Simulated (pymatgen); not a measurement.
# X-ray powder lines of RhGe

RhGe is orthorhombic, space group Pnma (No. 62). This is a computed pattern, not a measured one: kinematic X-ray intensities for Mo Kα radiation (0.7107 Å) from 1° to 30°, with the atoms at rest and neutral spherical atoms. Lines under 2 % of the strongest are left out.

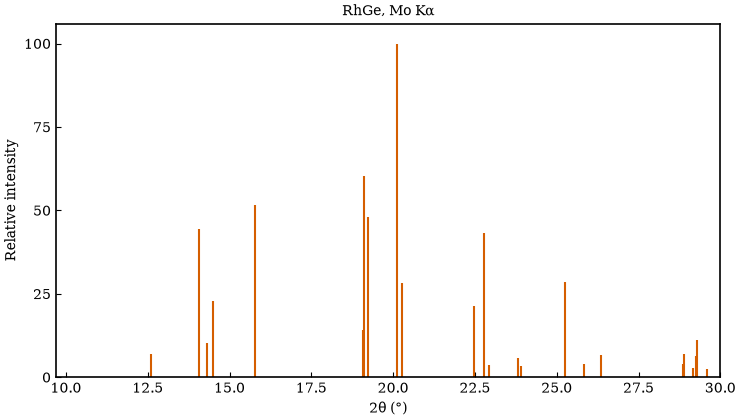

**Where would the line at 20.27° stand with Co Kα radiation (1.79026 Å)?** The spacing stays at 2.020 Å, so sin θ = 1.79026 / (2 × 2.020) = 0.4431 and 2θ = 52.6°.

**What d belongs to the highest line, at 2θ = 20.12°?** d = λ / (2 sin θ) = 0.7107 / (2 × sin 10.060°) = 2.034 Å; the planes are (211).

Run time: 1.9 s on 1 thread of Arm Neoverse N1, shared host (pymatgen, X-ray powder pattern, GeRh).
